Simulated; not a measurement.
**GeCF (quartet): PBE, BLYP, r2SCAN, B97M-V, PBE0, B3LYP, wB97M-V, B2PLYP over vertical spin and charge gaps, def2-QZVPP**

How well do these functionals follow the top wave-function level for GeCF (quartet) over vertical spin and charge gaps?

Program: an electronic-structure code, Gaussian basis. Level of theory: def2-QZVPP, all electrons in the functionals, frozen cores in the correlation of double hybrids and RPA. These are calculated values, not measurements.

Plan: PBE, BLYP, r2SCAN, B97M-V, PBE0, B3LYP, wB97M-V, B2PLYP, at charge 0, quartet; charge 0, doublet; charge 0, sextet; charge 1, triplet; charge 1, quintet (not every functional at every point).

10 further runs of the same task are left out: 1 that didn't finish, 9 set aside as unsound or not needed.

## (1) The geometry

The geometry is a PBE0/def2-TZVP stationary point (not a proven minimum). No spin-orbit coupling is included. The filled d shell of Ge may be among the frozen orbitals whatever the setting's name suggests.

3 atoms, charge 0, spin multiplicity 4.

Atoms are counted from 1 here; the program's logs count them from 0.

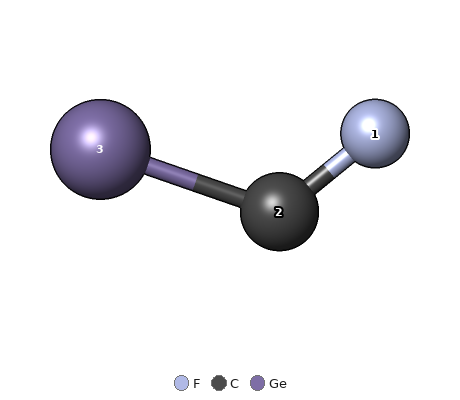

The geometry (fluorine light blue, carbon dark grey, germanium purple); atoms are numbered from 1 in the order of the file.

No dispersion term is added; B97M-V, wB97M-V hold VV10 nonlocal correlation. B3LYP takes the VWN-RPA correlation.

The geometry shown and the zero of energy belong to the point charge 0, quartet. The yardstick, RCCSD(T), and other wave-function levels (R restricted, U unrestricted, valence and pair active spaces) come from earlier runs.

## (2) PBE, charge 0, quartet

Contents of in.yaml:

```yaml
crystal:
  periodic: [false, false, false]
  atoms:
    - {symbol: F, position_ang: [0.000000, -0.250506, 2.139158]}
    - {symbol: C, position_ang: [0.000000, 0.590237, 1.148055]}
    - {symbol: Ge, position_ang: [0.000000, -0.032075, -0.749305]}
basis:
  gaussian: {orbitals: "def2-QZVPP.json"}
magnetization: {spin_polarized: true, initial_magnetization: 3}
hamiltonian: {xc: {name: PBE}}
output: {orbitals: {seedname: orbitals}}
```

Command:

```bash
$ dft run in.yaml --threads 1 --pin off --events-out ev --progress --plain --max-ram 2393MiB
```

The log of the run, shortened:

```text
Functional definition: PBE
  name "PBE"
  cite "Perdew, Burke & Ernzerhof, Phys. Rev. Lett. 77, 3865 (1996) doi:10.1103/PhysRevLett.77.3865"
  parent pbe
[...]
855 factors; their error is unknown
[...]
mean field -60258.08097612 eV, -2214.4436314780 hartree, gradient 2.6e-5 eV, S^2 3.754655; 3 other end points of the search recorded, 0 dependent functions left out
reference -60258.08101173 eV, -2214.4436327867 hartree; 25, 22 occupied and 178, 181 virtual orbitals, 855 factors
Total energy: -60258.08101173 eV, -2214.4436327867 hartree
```

It took 6.5 s on 1 thread of Intel Xeon 6975P-C, shared host; peak memory 0.39 GiB.

From the report: ⟨S²⟩ of the determinant 3.755 (pure quartet: 3.75).

## (3) PBE, charge 0, sextet

Changes to in.yaml since step 2:

```diff
@@ -8,3 +8,3 @@
   gaussian: {orbitals: "def2-QZVPP.json"}
-magnetization: {spin_polarized: true, initial_magnetization: 3}
+magnetization: {spin_polarized: true, initial_magnetization: 5}
 hamiltonian: {xc: {name: PBE}}
```

Same command.

The log of the run, shortened:

```text
Functional definition: PBE
  name "PBE"
  cite "Perdew, Burke & Ernzerhof, Phys. Rev. Lett. 77, 3865 (1996) doi:10.1103/PhysRevLett.77.3865"
  parent pbe
[...]
855 factors; their error is unknown
[...]
mean field -60253.74680188 eV, -2214.2843535125 hartree, gradient 1.5e-5 eV, S^2 8.754468; 0 other end points of the search recorded, 0 dependent functions left out
reference -60253.74683864 eV, -2214.2843548635 hartree; 26, 21 occupied and 177, 182 virtual orbitals, 855 factors
Total energy: -60253.74683864 eV, -2214.2843548635 hartree
```

Wall time 2.9 s (1 thread of Intel Xeon 6975P-C, shared host).

From the report: ⟨S²⟩ of the determinant 8.754 (pure sextet: 8.75).

From charge 0, quartet: +4.334 eV.

## (4) PBE, charge 1, triplet

Changes to in.yaml since step 3:

```diff
@@ -8,3 +8,4 @@
   gaussian: {orbitals: "def2-QZVPP.json"}
-magnetization: {spin_polarized: true, initial_magnetization: 5}
+total_charge: 1
+magnetization: {spin_polarized: true, initial_magnetization: 2}
 hamiltonian: {xc: {name: PBE}}
```

Launched as before.

The log of the run, shortened:

```text
Functional definition: PBE
  name "PBE"
  cite "Perdew, Burke & Ernzerhof, Phys. Rev. Lett. 77, 3865 (1996) doi:10.1103/PhysRevLett.77.3865"
  parent pbe
[...]
855 factors; their error is unknown
[...]
mean field -60250.64488967 eV, -2214.1703603415 hartree, gradient 2.4e-5 eV, S^2 2.012546; 4 other end points of the search recorded, 0 dependent functions left out
reference -60250.64492869 eV, -2214.1703617755 hartree; 24, 22 occupied and 179, 181 virtual orbitals, 855 factors
Total energy: -60250.64492869 eV, -2214.1703617755 hartree
```

Wall time 7.5 s (1 thread of Intel Xeon 6975P-C, shared host); peak memory 0.39 GiB.

From the report: ⟨S²⟩ of the determinant 2.013 (pure triplet: 2.00).

From charge 0, quartet: +7.436 eV.

## (5) PBE, charge 1, quintet

Changes to in.yaml since step 4:

```diff
@@ -9,3 +9,3 @@
 total_charge: 1
-magnetization: {spin_polarized: true, initial_magnetization: 2}
+magnetization: {spin_polarized: true, initial_magnetization: 4}
 hamiltonian: {xc: {name: PBE}}
```

Launched as before.

The log of the run, shortened:

```text
Functional definition: PBE
  name "PBE"
  cite "Perdew, Burke & Ernzerhof, Phys. Rev. Lett. 77, 3865 (1996) doi:10.1103/PhysRevLett.77.3865"
  parent pbe
[...]
855 factors; their error is unknown
[...]
mean field -60246.68378279 eV, -2214.0247923486 hartree, gradient 1.4e-5 eV, S^2 6.005145; 3 other end points of the search recorded, 0 dependent functions left out
reference -60246.68382473 eV, -2214.0247938896 hartree; 25, 21 occupied and 178, 182 virtual orbitals, 855 factors
Total energy: -60246.68382473 eV, -2214.0247938896 hartree
```

It took 6.5 s on 1 thread of Intel Xeon 6975P-C, shared host; peak memory 0.39 GiB.

From the report: ⟨S²⟩ of the determinant 6.005 (pure quintet: 6.00).

From charge 0, quartet: +11.397 eV.

## (6) BLYP, charge 0, quartet

Changes to in.yaml since step 5:

```diff
@@ -8,5 +8,3 @@
   gaussian: {orbitals: "def2-QZVPP.json"}
-total_charge: 1
-magnetization: {spin_polarized: true, initial_magnetization: 4}
-hamiltonian: {xc: {name: PBE}}
-output: {orbitals: {seedname: orbitals}}
+magnetization: {spin_polarized: true, initial_magnetization: 3}
+hamiltonian: {xc: {name: BLYP}}
```

Launched as before.

The log of the run, shortened:

```text
Functional definition: BLYP
  name "BLYP"
  cite "Becke, Phys. Rev. A 38, 3098 (1988) doi:10.1103/PhysRevA.38.3098"
  cite "Lee, Yang & Parr, Phys. Rev. B 37, 785 (1988) doi:10.1103/PhysRevB.37.785"
[...]
855 factors; their error is unknown
[...]
mean field -60271.81199097 eV, -2214.9482369668 hartree, gradient 1.5e-5 eV, S^2 3.754181; 3 other end points of the search recorded, 0 dependent functions left out
reference -60271.81224600 eV, -2214.9482463389 hartree; 25, 22 occupied and 178, 181 virtual orbitals, 855 factors
Total energy: -60271.81224600 eV, -2214.9482463389 hartree
```

Run time: 6.5 s. Hardware: 1 thread of Intel Xeon 6975P-C, shared host; peak memory 0.39 GiB.

From the report: ⟨S²⟩ of the determinant 3.754 (pure quartet: 3.75).

## (7) BLYP, charge 0, sextet

Changes to in.yaml since step 6:

```diff
@@ -8,3 +8,3 @@
   gaussian: {orbitals: "def2-QZVPP.json"}
-magnetization: {spin_polarized: true, initial_magnetization: 3}
+magnetization: {spin_polarized: true, initial_magnetization: 5}
 hamiltonian: {xc: {name: BLYP}}
```

The command is unchanged.

The log of the run, shortened:

```text
Functional definition: BLYP
  name "BLYP"
  cite "Becke, Phys. Rev. A 38, 3098 (1988) doi:10.1103/PhysRevA.38.3098"
  cite "Lee, Yang & Parr, Phys. Rev. B 37, 785 (1988) doi:10.1103/PhysRevB.37.785"
[...]
855 factors; their error is unknown
[...]
mean field -60267.12451869 eV, -2214.7759755378 hartree, gradient 2.4e-5 eV, S^2 8.754313; 0 other end points of the search recorded, 0 dependent functions left out
reference -60267.12477620 eV, -2214.7759850010 hartree; 26, 21 occupied and 177, 182 virtual orbitals, 855 factors
Total energy: -60267.12477620 eV, -2214.7759850010 hartree
```

Wall time 2.8 s (1 thread of Intel Xeon 6975P-C, shared host).

From the report: ⟨S²⟩ of the determinant 8.754 (pure sextet: 8.75).

From charge 0, quartet: +4.687 eV.

## (8) BLYP, charge 1, triplet

Changes to in.yaml since step 7:

```diff
@@ -8,3 +8,4 @@
   gaussian: {orbitals: "def2-QZVPP.json"}
-magnetization: {spin_polarized: true, initial_magnetization: 5}
+total_charge: 1
+magnetization: {spin_polarized: true, initial_magnetization: 2}
 hamiltonian: {xc: {name: BLYP}}
```

Same command.

The log of the run, shortened:

```text
Functional definition: BLYP
  name "BLYP"
  cite "Becke, Phys. Rev. A 38, 3098 (1988) doi:10.1103/PhysRevA.38.3098"
  cite "Lee, Yang & Parr, Phys. Rev. B 37, 785 (1988) doi:10.1103/PhysRevB.37.785"
[...]
855 factors; their error is unknown
[...]
mean field -60264.56727550 eV, -2214.6819985839 hartree, gradient 1.7e-5 eV, S^2 2.010007; 4 other end points of the search recorded, 0 dependent functions left out
reference -60264.56754488 eV, -2214.6820084834 hartree; 24, 22 occupied and 179, 181 virtual orbitals, 855 factors
Total energy: -60264.56754488 eV, -2214.6820084834 hartree
```

It took 8.5 s on 1 thread of Intel Xeon 6975P-C, shared host; peak memory 0.39 GiB.

From the report: ⟨S²⟩ of the determinant 2.010 (pure triplet: 2.00).

From charge 0, quartet: +7.245 eV.

## (9) BLYP, charge 1, quintet

Changes to in.yaml since step 8:

```diff
@@ -9,3 +9,3 @@
 total_charge: 1
-magnetization: {spin_polarized: true, initial_magnetization: 2}
+magnetization: {spin_polarized: true, initial_magnetization: 4}
 hamiltonian: {xc: {name: BLYP}}
```

Launched as before.

The log of the run, shortened:

```text
Functional definition: BLYP
  name "BLYP"
  cite "Becke, Phys. Rev. A 38, 3098 (1988) doi:10.1103/PhysRevA.38.3098"
  cite "Lee, Yang & Parr, Phys. Rev. B 37, 785 (1988) doi:10.1103/PhysRevB.37.785"
[...]
855 factors; their error is unknown
[...]
mean field -60260.32095939 eV, -2214.5259493449 hartree, gradient 1.6e-5 eV, S^2 6.004631; 3 other end points of the search recorded, 0 dependent functions left out
reference -60260.32122867 eV, -2214.5259592410 hartree; 25, 21 occupied and 178, 182 virtual orbitals, 855 factors
Total energy: -60260.32122867 eV, -2214.5259592410 hartree
```

Wall time 7 s (1 thread of Intel Xeon 6975P-C, shared host); peak memory 0.38 GiB.

From the report: ⟨S²⟩ of the determinant 6.005 (pure quintet: 6.00).

From charge 0, quartet: +11.491 eV.

## (10) r2SCAN, charge 0, quartet

Changes to in.yaml since step 9:

```diff
@@ -8,4 +8,3 @@
   gaussian: {orbitals: "def2-QZVPP.json"}
-total_charge: 1
-magnetization: {spin_polarized: true, initial_magnetization: 4}
-hamiltonian: {xc: {name: BLYP}}
+magnetization: {spin_polarized: true, initial_magnetization: 3}
+hamiltonian: {xc: {name: r2SCAN}}
```

Same command.

The log of the run, shortened:

```text
Functional definition: r2SCAN
  name "r2SCAN"
  cite "Furness, Kaplan, Ning, Perdew & Sun, J. Phys. Chem. Lett. 11, 8208 (2020) doi:10.1021/acs.jpclett.0c02405"
  cite "Furness, Kaplan, Ning, Perdew & Sun, J. Phys. Chem. Lett. 11, 9248 (2020) doi:10.1021/acs.jpclett.0c03077"
  parent r2scan
[...]
855 factors; their error is unknown
[...]
mean field -60268.31378842 eV, -2214.8196803940 hartree, gradient 7.2e-5 eV, S^2 3.760729; 3 other end points of the search recorded, 0 dependent functions left out
reference -60268.31380258 eV, -2214.8196809145 hartree; 25, 22 occupied and 178, 181 virtual orbitals, 855 factors
Total energy: -60268.31380258 eV, -2214.8196809145 hartree
```

It took 13 s on 1 thread of Intel Xeon 6975P-C, shared host; peak memory 0.44 GiB.

From the report: ⟨S²⟩ of the determinant 3.761 (pure quartet: 3.75).

## (11) r2SCAN, charge 0, sextet

Changes to in.yaml since step 10:

```diff
@@ -8,3 +8,3 @@
   gaussian: {orbitals: "def2-QZVPP.json"}
-magnetization: {spin_polarized: true, initial_magnetization: 3}
+magnetization: {spin_polarized: true, initial_magnetization: 5}
 hamiltonian: {xc: {name: r2SCAN}}
```

Same command.

The log of the run, shortened:

```text
Functional definition: r2SCAN
  name "r2SCAN"
  cite "Furness, Kaplan, Ning, Perdew & Sun, J. Phys. Chem. Lett. 11, 8208 (2020) doi:10.1021/acs.jpclett.0c02405"
  cite "Furness, Kaplan, Ning, Perdew & Sun, J. Phys. Chem. Lett. 11, 9248 (2020) doi:10.1021/acs.jpclett.0c03077"
  parent r2scan
[...]
855 factors; their error is unknown
[...]
mean field -60264.44639917 eV, -2214.6775564607 hartree, gradient 2.8e-5 eV, S^2 8.759252; 0 other end points of the search recorded, 0 dependent functions left out
reference -60264.44641331 eV, -2214.6775569800 hartree; 26, 21 occupied and 177, 182 virtual orbitals, 855 factors
Total energy: -60264.44641331 eV, -2214.6775569800 hartree
```

Wall time 5.5 s (1 thread of Intel Xeon 6975P-C, shared host); peak memory 0.28 GiB.

From the report: ⟨S²⟩ of the determinant 8.759 (pure sextet: 8.75).

From charge 0, quartet: +3.867 eV.

## (12) r2SCAN, charge 1, triplet

Changes to in.yaml since step 11:

```diff
@@ -8,3 +8,4 @@
   gaussian: {orbitals: "def2-QZVPP.json"}
-magnetization: {spin_polarized: true, initial_magnetization: 5}
+total_charge: 1
+magnetization: {spin_polarized: true, initial_magnetization: 2}
 hamiltonian: {xc: {name: r2SCAN}}
```

The command is unchanged.

The log of the run, shortened:

```text
Functional definition: r2SCAN
  name "r2SCAN"
  cite "Furness, Kaplan, Ning, Perdew & Sun, J. Phys. Chem. Lett. 11, 8208 (2020) doi:10.1021/acs.jpclett.0c02405"
  cite "Furness, Kaplan, Ning, Perdew & Sun, J. Phys. Chem. Lett. 11, 9248 (2020) doi:10.1021/acs.jpclett.0c03077"
  parent r2scan
[...]
855 factors; their error is unknown
[...]
mean field -60260.68906727 eV, -2214.5394770602 hartree, gradient 1.6e-5 eV, S^2 2.033990; 0 other end points of the search recorded, 0 dependent functions left out
reference -60260.68908189 eV, -2214.5394775974 hartree; 24, 22 occupied and 179, 181 virtual orbitals, 855 factors
Total energy: -60260.68908189 eV, -2214.5394775974 hartree
```

It took 6.5 s on 1 thread of Intel Xeon 6975P-C, shared host; peak memory 0.41 GiB.

From the report: ⟨S²⟩ of the determinant 2.034 (pure triplet: 2.00).

From charge 0, quartet: +7.625 eV.

## (13) r2SCAN, charge 1, quintet

Changes to in.yaml since step 12:

```diff
@@ -9,3 +9,3 @@
 total_charge: 1
-magnetization: {spin_polarized: true, initial_magnetization: 2}
+magnetization: {spin_polarized: true, initial_magnetization: 4}
 hamiltonian: {xc: {name: r2SCAN}}
```

Same command.

The log of the run, shortened:

```text
Functional definition: r2SCAN
  name "r2SCAN"
  cite "Furness, Kaplan, Ning, Perdew & Sun, J. Phys. Chem. Lett. 11, 8208 (2020) doi:10.1021/acs.jpclett.0c02405"
  cite "Furness, Kaplan, Ning, Perdew & Sun, J. Phys. Chem. Lett. 11, 9248 (2020) doi:10.1021/acs.jpclett.0c03077"
  parent r2scan
[...]
855 factors; their error is unknown
[...]
mean field -60257.08530996 eV, -2214.4070414217 hartree, gradient 2.9e-5 eV, S^2 6.009948; 3 other end points of the search recorded, 0 dependent functions left out
reference -60257.08532576 eV, -2214.4070420023 hartree; 25, 21 occupied and 178, 182 virtual orbitals, 855 factors
Total energy: -60257.08532576 eV, -2214.4070420023 hartree
```

Run time: 12 s. Hardware: 1 thread of Intel Xeon 6975P-C, shared host; peak memory 0.43 GiB.

From the report: ⟨S²⟩ of the determinant 6.010 (pure quintet: 6.00).

From charge 0, quartet: +11.228 eV.

(Part 1 of 3 ends here.)
